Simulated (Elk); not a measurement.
# Electronic structure of magnetic NdSb

Aim: the bands and densities of states of NdSb in the lowest state of several starts.

Program: Elk 11.2.3 (patched build). Level of theory: PBE; all-electron APW+lo, Dirac cores, scalar-relativistic bands. Results are calculated unless marked as measured.

## 1. The structure

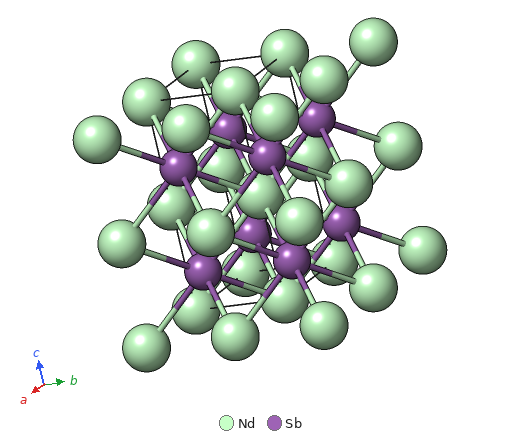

The starting structure, seen slightly off an axis (neodymium light green, antimony purple). 2×2×1 cells are drawn. Bonds to atoms that aren't drawn are left out. Some periodic images of atoms are drawn too.

Coordinates:

```cif
data_structure
_symmetry_space_group_name_H-M 'P 1'
_symmetry_Int_Tables_number 1
_cell_length_a 4.4816
_cell_length_b 4.4816
_cell_length_c 8.9633
_cell_angle_alpha 60.000
_cell_angle_beta 60.000
_cell_angle_gamma 60.000
_cell_volume 127.30
loop_
_atom_site_label
_atom_site_type_symbol
_atom_site_fract_x
_atom_site_fract_y
_atom_site_fract_z
_atom_site_occupancy
Nd1 Nd 0.00000 0.00000 0.00000 1
Nd2 Nd 0.00000 0.00000 0.50000 1
Sb3 Sb 0.50000 0.50000 0.25000 1
Sb4 Sb 0.50000 0.50000 0.75000 1
```

## 2. Ground-state run

Bands and densities of states are read from a converged potential, so the magnetic state comes first.

This is the lowest of the starts that converged (antiferro q=(0,0,1/2) +-). Its cell is doubled, so bands are folded, the special points are those of the doubled cell and densities of states count per doubled cell.

The last three numbers of an atom's line are a seed field in its sphere. It points against the wanted moment and shrinks by the factor reducebf each loop.

elk.in

```
tasks
  0

xctype
  20

reducebf
  0.6

epsengy
  1e-05

maxscl
  100

rgkmax
  7.0

nempty
  12

swidth
  0.003

lmaxi
  3

spinpol
  .true.

sppath
  './'

avec
  0.00000000000 5.98854208894 5.98854208894
  5.98854208894 0.00000000000 5.98854208894
  11.97708417788 11.97708417788 0.00000000000

atoms
  2
  'Nd.in'
  2
  0.0000000000 0.0000000000 0.0000000000   0.000000 0.000000 -0.300000
  0.0000000000 0.0000000000 0.5000000000   0.000000 0.000000 0.300000
  'Sb.in'
  2
  0.5000000000 0.5000000000 0.2500000000   0.000000 0.000000 0.000000
  0.5000000000 0.5000000000 0.7500000000   0.000000 0.000000 0.000000

ngridk
  8 8 4
```

The run is started by

```console
$ OMP_NUM_THREADS=2 elk
```

Numbers of over 12 decimals in the logs are rounded to 6 here.

Log:

```text
Warning(gndstate): core states of species 2 leak from the muffin-tin :   0.7988072495E-03

--- INFO.OUT ---
┌─────────────────────────┐
│ Elk code version 11.2.3 │
└─────────────────────────┘

All units are atomic (Hartree, Bohr, etc.)

┌─────────────────────────────────────────────────┐
│ Ground-state run starting from atomic densities │
└─────────────────────────────────────────────────┘

Lattice vectors :
   0.000000000       5.988542089       5.988542089
   5.988542089       0.000000000       5.988542089
   11.97708418       11.97708418       0.000000000

Species : 1 (Nd)
 parameters loaded from : Nd.in
 name : neodymium
 nuclear charge    :   -60.00000000
 electronic charge :    60.00000000
 atomic mass :    262933.4353
 muffin-tin radius :    2.800000000
 number of radial points in muffin-tin :   1393
 inner part over the whole radius :   0.9967951308E-02
 number on inner part of muffin-tin    :    997
 approximate nuclear radius :   0.9389784168E-04
 number of mesh points to nuclear radius :    508
 atomic positions (lattice), magnetic fields (Cartesian) :
  1 :   0.00000000  0.00000000  0.00000000    0.00000000  0.00000000 -0.30000000
  2 :   0.00000000  0.00000000  0.50000000    0.00000000  0.00000000  0.30000000

Species : 2 (Sb)
 parameters loaded from : Sb.in
 name : antimony
 nuclear charge    :   -51.00000000
 electronic charge :    51.00000000
 atomic mass :    221954.9021
 muffin-tin radius :    2.600000000
 number of radial points in muffin-tin :   1193
 inner part over the whole radius :   0.9886087340E-02
 number on inner part of muffin-tin    :    850
 approximate nuclear radius :   0.8886795689E-04
 number of mesh points to nuclear radius :    429
 atomic positions (lattice), magnetic fields (Cartesian) :
  1 :   0.50000000  0.50000000  0.25000000    0.00000000  0.00000000  0.00000000
  2 :   0.50000000  0.50000000 -0.25000000    0.00000000  0.00000000  0.00000000

Total number of atoms per unit cell :    4
Total muffin-tin volume :    331.1489984
 ratio of muffin-tin to unit cell volume :   0.3854784782

Spin treatment :
 spin-polarised
 global magnetic field (Cartesian) :    0.000000000       0.000000000       0.000000000
 collinear magnetisation in z-direction

Number of Bravais lattice symmetries :   12
Number of crystal symmetries         :   24
Crystal has inversion symmetry
Real symmetric eigensolver will be used

k-point grid :      8     8     4
k-point offset :    0.000000000       0.000000000       0.000000000
k-point set is reduced with full crystal symmetry group
Total number of k-points :       35

Muffin-tin radius times maximum |G+k| :    7.000000000
 using average radius
Maximum |G+k| for APW functions       :    2.592592593
Maximum (1/2)|G+k|²                   :    3.360768176
Maximum |G| for potential and density :    12.00000000
Constant for pseudocharge density :    8
 order of it for each species :   15  15
 order of it for pair densities of each species (exact exchange by exxq0 0: 15) :   10   9
Radial integration step length :    1

G-vector grid sizes :     35    35    70
Number of G-vectors :    25055

Maximum angular momentum used for
 APW functions            :    8
 outer part of muffin-tin :    6
 inner part of muffin-tin :    3

Number of empty states         :     48
Total number of valence states :    156
Total number of core states    :    164

Third-order local-orbitals added for an l without core states : T
Total number of local-orbitals :     98

Exchange-correlation functional :     20     0     0
 Perdew-Burke-Ernzerhof, Phys. Rev. Lett. 77, 3865 (1996)
 gradient requirement :    1
 generalised gradient approximation (GGA)

Smearing type :    3
 Fermi-Dirac
Smearing width :   0.3000000000E-02
Effective electronic temperature (K) :    947.3250744

Mixing type :    3
 Broyden mixing, J. Phys. A: Math. Gen. 17, L317 (1984)

Kohn-Sham potential initialised from atomic data

┌──────────────────────────────┐
│ Self-consistent loop started │
└──────────────────────────────┘

┌─────────────────┐
│ Loop number : 1 │
└─────────────────┘

Energies :
 Fermi                       :     0.226387
 sum of occupied eigenvalues :     -19740.264378663
 electron kinetic            :      34376.784688482
 core electron kinetic       :      33938.930841763
 Coulomb                     :     -65818.535386855
 Coulomb potential           :     -53286.888505797
 nuclear-nuclear             :     -2930.5876499642
 electron-nuclear            :     -72543.971457964
 Hartree                     :      9656.0237210739
 Madelung                    :     -39175.091133956
 xc potential                :     -830.04531906519
 xc effective B-field        :    -0.25365100142026E-01
 external B-field            :      0.000000
 exchange                    :     -769.73356353034
 correlation                 :     -12.189887576340
 electron entropic           :    -0.83095661817046E-02
 total energy                :     -32223.682459046
 (external B-field energy excluded from total)

Density of states at Fermi energy :    260.6401904
 (states/Hartree/unit cell)

Estimated indirect band gap :   0.1793201606E-02
 from k-point 33 to k-point 17
Estimated direct band gap   :   0.2709967988E-02
 at k-point 17

Charges :
 core                        :    164.0000000
 valence                     :    58.00000000
 interstitial                :    10.82233396
 muffin-tins (core leakage)
  species : 1 (Nd)
   atom 1                    :    55.86361673     (  0.7170725194E-04)
   atom 2                    :    55.86361673     (  0.7170725194E-04)
  species : 2 (Sb)
   atom 1                    :    49.72521629     (  0.8155684547E-03)
   atom 2                    :    49.72521629     (  0.8155684547E-03)
 total in muffin-tins        :    211.1776660
 total calculated charge     :    221.9982536
 total charge                :    222.0000000
 error                       :   0.1746379691E-02

Moments :
 interstitial                :   0.4478900081E-16
 muffin-tins
  species : 1 (Nd)
   atom 1                    :    1.041770619
   atom 2                    :   -1.041770619
  species : 2 (Sb)
   atom 1                    :   0.3750607577E-21
   atom 2                    :   0.3750607577E-21
 total in muffin-tins        :   0.7501215153E-21
 total moment                :   0.4478975093E-16

[... earlier loops left out ...]

┌──────────────────┐
│ Loop number : 27 │
└──────────────────┘

Energies :
 Fermi                       :     0.224623
 sum of occupied eigenvalues :     -19735.144323247
 electron kinetic            :      34454.204872416
 core electron kinetic       :      33942.462630778
 Coulomb                     :     -65893.759585831
 Coulomb potential           :     -53160.338682992
 nuclear-nuclear             :     -2930.5876499642
 electron-nuclear            :     -72821.780720261
 Hartree                     :      9858.6087843937
 Madelung                    :     -39313.590244335
 xc potential                :     -1028.6960839343
 xc effective B-field        :    -0.314429
 external B-field            :      0.000000
 exchange                    :     -775.76653018160
 correlation                 :     -12.230009941890
 electron entropic           :    -0.81222530418574E-02
 total energy                :     -32227.559375791
 (external B-field energy excluded from total)

Density of states at Fermi energy :    259.8951357
 (states/Hartree/unit cell)

Estimated indirect band gap :   0.6578047765E-03
 from k-point 28 to k-point 5
Estimated direct band gap   :   0.3116612711E-02
 at k-point 35

Charges :
 core                        :    164.0000000
 valence                     :    58.00000000
 interstitial                :    7.983888722
 muffin-tins (core leakage)
  species : 1 (Nd)
   atom 1                    :    57.82765103     (  0.5713762530E-04)
   atom 2                    :    57.82765103     (  0.5713762530E-04)
  species : 2 (Sb)
   atom 1                    :    49.18040461     (  0.7988072495E-03)
   atom 2                    :    49.18040461     (  0.7988072495E-03)
 total in muffin-tins        :    214.0161113
 total calculated charge     :    221.9982218
 total charge                :    222.0000000
 error                       :   0.1778189111E-02

Moments :
 interstitial                :  -0.1645258539E-16
 muffin-tins
  species : 1 (Nd)
   atom 1                    :    3.260503479
   atom 2                    :   -3.260503479
  species : 2 (Sb)
   atom 1                    :  -0.1744089300E-22
   atom 2                    :  -0.1744089300E-22
 total in muffin-tins        :   0.4440891750E-15
 total moment                :   0.4276365896E-15

┌──────────────────────────────┐
│ Self-consistent loop stopped │
└──────────────────────────────┘

Warning : core states of species 2 leak from the muffin-tin :   0.7988072495E-03

Wrote STATE.OUT
```

Elapsed: 8.9 min, on 2 threads of Arm Neoverse V2, shared host; peak memory 0.37 GiB; 17 min of CPU time.

Spin moment in the muffin-tin sphere by atom:

```tsv
atom	spin moment in the muffin-tin sphere (μB)
Nd1	3.26
Nd2	-3.26
Sb3	0.00
Sb4	0.00
```

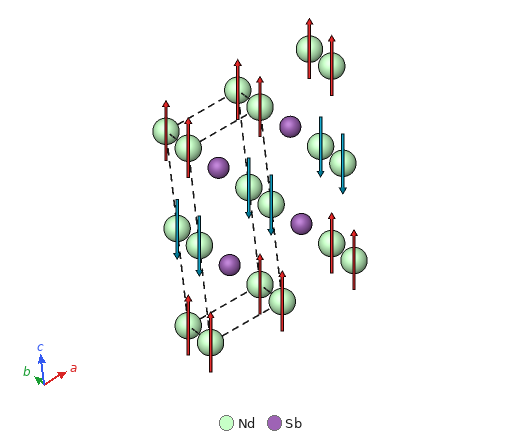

Spin moment in the muffin-tin sphere as arrows, the longest 3.26 μB. Up and down stand for the sign. Arrows give size and sign along the axis of quantisation, drawn up and down the page. The two directions have two colours. 2×1×1 cells are drawn. Some periodic images of atoms are drawn too.

Numbers from this step:

| Item | Value |
| --- | --- |
| density of states at the Fermi level | 9.551 states/eV/cell |
| moment between the spheres | 0 μB |
| magnetization | 0 μB |
| final state | antiferromagnetic |

## 3. Levels along a path and on the mesh

The potential is kept. Point names follow a standard table for this cell's lattice and can differ from other conventions. The density of states is interpolated from the levels on the mesh (so its value at the Fermi level can differ from the smeared one of the ground-state run), and the bands are solved anew along a path of special points.

Changes to elk.in since step 2:

```diff
@@ -1,3 +1,7 @@
 tasks
-  0
+  10
+  20
+  15
+  33
+  73
 
@@ -42,4 +46,4 @@
   2
-  0.0000000000 0.0000000000 0.0000000000   0.000000 0.000000 -0.300000
-  0.0000000000 0.0000000000 0.5000000000   0.000000 0.000000 0.300000
+  0.0000000000 0.0000000000 0.0000000000   0.000000 0.000000 -0.000300
+  0.0000000000 0.0000000000 0.5000000000   0.000000 0.000000 0.000300
   'Sb.in'
@@ -51 +55,22 @@
   8 8 4
+
+wplot
+  300 60 1
+  -0.35000 0.25000
+
+plot1d
+  7 84
+  0.00000000 0.00000000 0.00000000
+  0.00000000 0.00000000 -0.50000000
+  0.31250000 0.62500000 0.12500000
+  0.31250000 0.68750000 0.50000000
+  0.50000000 0.50000000 0.50000000
+  0.00000000 0.00000000 0.00000000
+  0.34375000 0.68750000 0.68750000
+
+plot3d
+  0 0 0
+  1 0 0
+  0 1 0
+  0 0 1
+  23 23 45
```

The run is started by

```console
$ OMP_NUM_THREADS=2 elk
```

Log:

```text
┌─────────────────────────────────┐
│ Elk code version 11.2.3 started │
└─────────────────────────────────┘

Info(readinput): the functional depends on the density's gradient
 muffin-tin radial points multiplied by    2.00000
 (not where nrmtscf is given)

┌───────────────────┐
│ Current task : 10 │
└───────────────────┘

Info(writedos):
 Total density of states written to TDOS.OUT

 Partial density of states written to PDOS_Sss_Aaaaa.OUT
 for all species and atoms

 Spin-quantisation axis :    0.000000000       0.000000000       1.000000000

 Eigenvalues of a random matrix symmetrised with the site
 symmetries in the Yₗₘ basis written to ELMIREP.OUT for all
 species and atoms. Degenerate eigenvalues correspond to
 irreducible representations of each site symmetry group

 Interstitial density of states written to IDOS.OUT

 Fermi energy is at zero in plots

 DOS units are states/Hartree/unit cell

┌───────────────────┐
│ Current task : 20 │
└───────────────────┘

Info(bandstr):
 Band structure plot written to BAND.OUT

 Fermi energy is at zero in plot

 Vertex location lines written to BANDLINES.OUT

┌───────────────────┐
│ Current task : 15 │
└───────────────────┘

Info(writelsj):
 muffin-tin L, S and J expectation values written to LSJ.OUT

┌───────────────────┐
│ Current task : 33 │
└───────────────────┘

Info(rhoplot): 3D density plot written to RHO3D.OUT

┌───────────────────┐
│ Current task : 73 │
└───────────────────┘

Info(vecplot):
 3D magnetisation density written to MAG3D.OUT

┌──────────────────┐
│ Elk code stopped │
└──────────────────┘
```

Wall time 2.5 min (2 threads); peak memory 0.44 GiB; 4.7 min of CPU time.

Electronic bands along the path, in eV, zero at the Fermi level; # counts the bands kept:

```tsv
point	up #9	up #10	up #11	up #12	down #9	down #10	down #11	down #12
Γ	-0.10	-0.04	0.09	0.23	-0.10	-0.04	0.09	0.23
T	-0.31	-0.27	-0.15	0.17	-0.31	-0.27	-0.15	0.17
H2	-0.53	-0.35	-0.28	0.10	-0.53	-0.35	-0.28	0.10
H0	-0.51	-0.39	-0.25	0.10	-0.51	-0.39	-0.25	0.10
L	-0.50	-0.36	-0.04	0.06	-0.50	-0.36	-0.04	0.06
Γ	-0.10	-0.04	0.09	0.23	-0.10	-0.04	0.09	0.23
S0	-0.51	-0.35	-0.26	0.08	-0.51	-0.35	-0.26	0.08
```

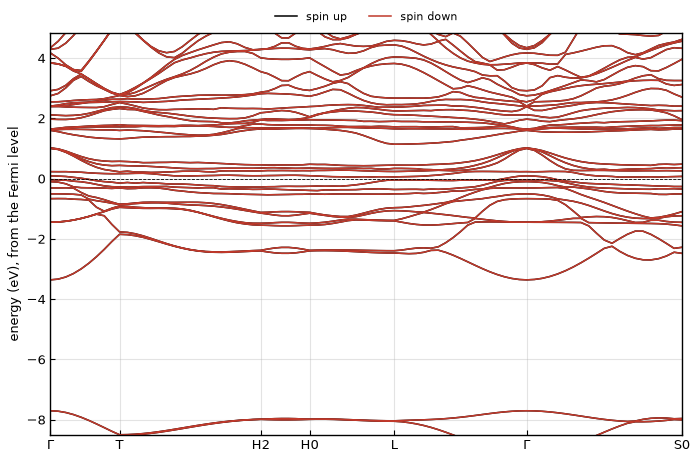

Electronic bands along the path; the two colours are the two spins.

The density of states has structure finer than the step of the table below, so its rows give means over 1 eV, whole bins alone (the curve runs from -9.52 to 6.75 eV). Peaks (eV: height): up = down -0.3: 8.12, 0.2: 8.94, 0.4: 8.73, 1.8: 12.0; Nd1 f up -0.3: 7.25, 0.2: 8.01, 0.4: 7.82; Nd1 f down 1.8: 10.4, 2.4: 5.11; Sb3 p up -2.6: 0.360, -2.1: 0.313, -1.4: 0.945; Sb3 p down -2.6: 0.361, -2.1: 0.313, -1.4: 0.945.

The density of states by energy, zero at the Fermi level; means over each step; values in states/eV/cell:

```tsv
energy (eV)	up = down	Nd1 f up	Nd1 f down	Sb3 p up	Sb3 p down
-9	0.196	1.2e-4	1.1e-4	2.1e-4	2.1e-4
-8	1.80	0.00290	0.00241	9.0e-4	9.0e-4
-7	0	0	0	0	0
-6	0	0	0	0	0
-5	0	0	0	0	0
-4	0	0	0	0	0
-3	0.822	0.00513	0.00202	0.115	0.115
-2	1.29	0.0194	0.00516	0.196	0.196
-1	4.14	0.818	0.0354	0.572	0.572
0	6.19	5.41	0.0294	0.0831	0.0830
1	1.43	0.515	0.355	0.0335	0.0335
2	6.10	0.0427	4.89	0.0324	0.0324
3	3.16	0.0312	1.33	0.0507	0.0507
4	3.07	0.0222	0.113	0.0684	0.0684
5	2.65	0.0200	0.0531	0.0907	0.0908
6	1.24	0.0112	0.0202	0.0338	0.0337
```

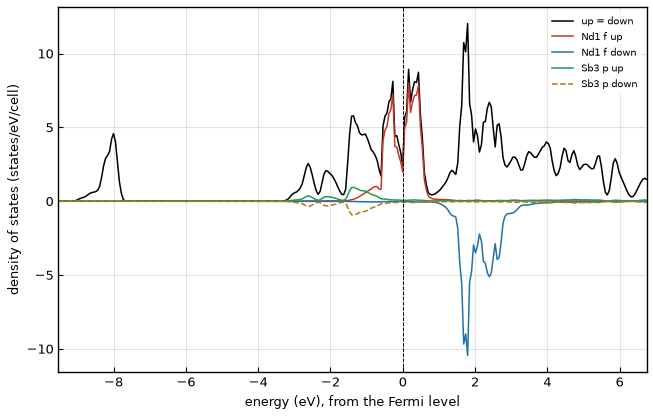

Density of states, plotted against energy. Down spins are drawn negative.

## 4. What came out

| Quantity | Value |
| --- | --- |
| state | antiferromagnetic |
| largest moment | 3.26 μB |

What this shows: Right at the Fermi level (the table gives means over its steps) the density of states is 2.4 states/eV a cell for spin up and 2.4 for spin down. Within the window shown, the centres of the Nd1 f states of the two spins lie 2.1 eV apart, a rough measure of the splitting of the spins. The state is the lowest of the starts that converged. These are Kohn–Sham levels without spin–orbit coupling. Open f shells have many stationary orbital fillings, so the state need not be the lowest, and spin-only moments miss the orbital part. Without a U the functional spreads the 4f electrons too much, so the state and its energies are unreliable.

[Logs and program files are shortened in this print: banners, set-up blocks, solver, clock and traceback lines can be left out without a mark of their own.]

[Logs are printed without paths, hosts, clocks, repeated set-up lines and the standing remarks that a program may print on its own settings, such as how far it seeks lower states.]

[Hosts, paths, dates, database ids (printed as entryN), source tags and the programs' standing remarks are cut or masked in the printed files.]

[Where a cell is said to come from a database of computed structures, the database is the Materials Project.]
